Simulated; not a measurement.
# Which axis? Three views of BaPdF₄

BaPdF₄ in the tetragonal space group I4/mcm; a = 6.180 Å and c = 10.882 Å. Cell and atoms were relaxed with r²SCAN.

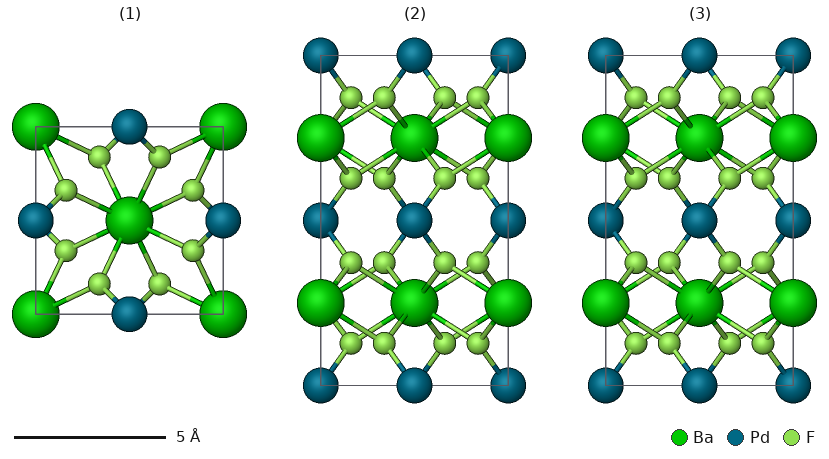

## Read from the plot

1. Which panel looks down c?

## Answers

1. Panel (1). Down c the outline of a tetragonal cell is a square, 6.18 Å on a side. The other two show rectangles of 6.18 by 10.88 Å.

Atoms that lie behind one another merge in such a view: the 38 balls drawn show at 31 places down a, 31 places down b and 17 places down c.

Whether BaPdF₄ takes this structure at room conditions isn't tested here.

The run (cell relaxation, r2SCAN, BaPdF4, 12 atoms, k-mesh 6×6×6, cutoff 500 eV) took 3.2 min on 1 thread of Arm Neoverse V1, shared host.
